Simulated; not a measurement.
# PtAs₂: crystal structure

PtAs₂ (space group Pa3̄, No. 205), a = 5.981 Å. Cell and atoms were relaxed with PBEsol.

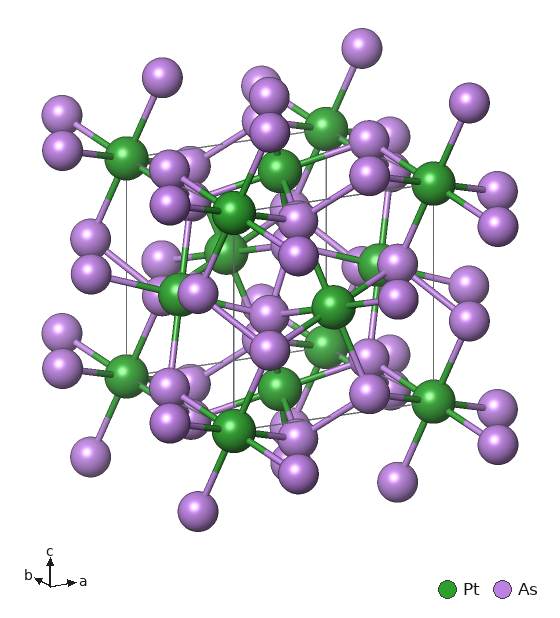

Thin lines mark the conventional cell. Atoms beyond the cell are drawn where they complete the neighbours of those inside.

## Exercises

1. How many As atoms surround each Pt, and how are they arranged?
2. And seen from As: to which atoms is it bound?

## Answers

1. Six As, at the corners of an octahedron, 2.50 Å away.
2. To one As and three Pt.

The run (cell relaxation, PBEsol, As2Pt, 12 atoms, k-mesh 7×7×7, cutoff 420 eV) took 35 s on 4 threads of Arm Neoverse V2, shared host.
